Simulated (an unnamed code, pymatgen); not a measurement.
# Lattice constants of Sc₃CoC₄: measured and computed

Sc₃CoC₄ in the orthorhombic space group Immm; a = 3.393 Å, b = 4.369 Å and c = 11.985 Å, as measured (doi:10.1021/ja068137y). The cell and the atoms were relaxed at zero pressure with five functionals in the unnamed code.

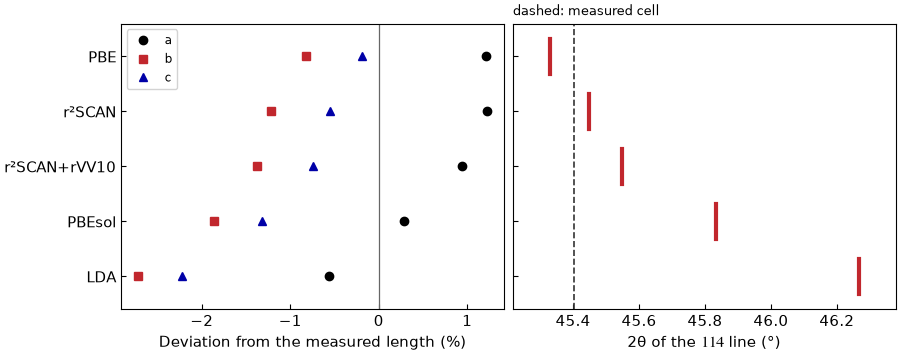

The volume deviates by −5.4 % with LDA, the smallest cell, to +0.2 % with PBE, the largest. LDA, PBEsol and PBE follow in their usual order: LDA binds most strongly, PBE least. In a powder pattern that matters: with Cu Kα radiation (1.5418 Å) the (114) line stands at 45.40° for the measured cell and between 45.33° and 46.27° for the computed ones. The computed cells leave out thermal expansion and zero-point motion, which usually make a real cell slightly larger; it was measured at 293 K.

```
  functional  a (Å)  b (Å)   c (Å)  volume (%)
    measured  3.393  4.369  11.985            
         LDA  3.374  4.250  11.718        −5.4
      PBEsol  3.403  4.287  11.827        −2.9
r²SCAN+rVV10  3.426  4.309  11.896        −1.2
      r²SCAN  3.435  4.316  11.919        −0.6
         PBE  3.435  4.333  11.962        +0.2
```

Measured cost of the runs behind these results (Sc3CoC4), all on 8 threads of Arm Neoverse V1, shared host:

| program | run | level | atoms | k-mesh | cutoff | wall time |
| --- | --- | --- | --- | --- | --- | --- |
| pymatgen | X-ray powder pattern | – | – | – | – | 1.6 s |
| unnamed code | cell relaxation | PBEsol, spin-polarised | 8 | 12×12×12 | 420 eV | 3.9 min |
| unnamed code | cell relaxation | PBE, spin-polarised | 8 | 12×12×12 | 420 eV | 3 min |
| unnamed code | cell relaxation | LDA, spin-polarised | 8 | 12×12×12 | 420 eV | 3.4 min |
| unnamed code | cell relaxation | r2SCAN, spin-polarised | 8 | 12×12×12 | 500 eV | 5.6 min |
| unnamed code | cell relaxation | r2SCAN+rVV10, spin-polarised | 8 | 12×12×12 | 500 eV | 5.5 min |
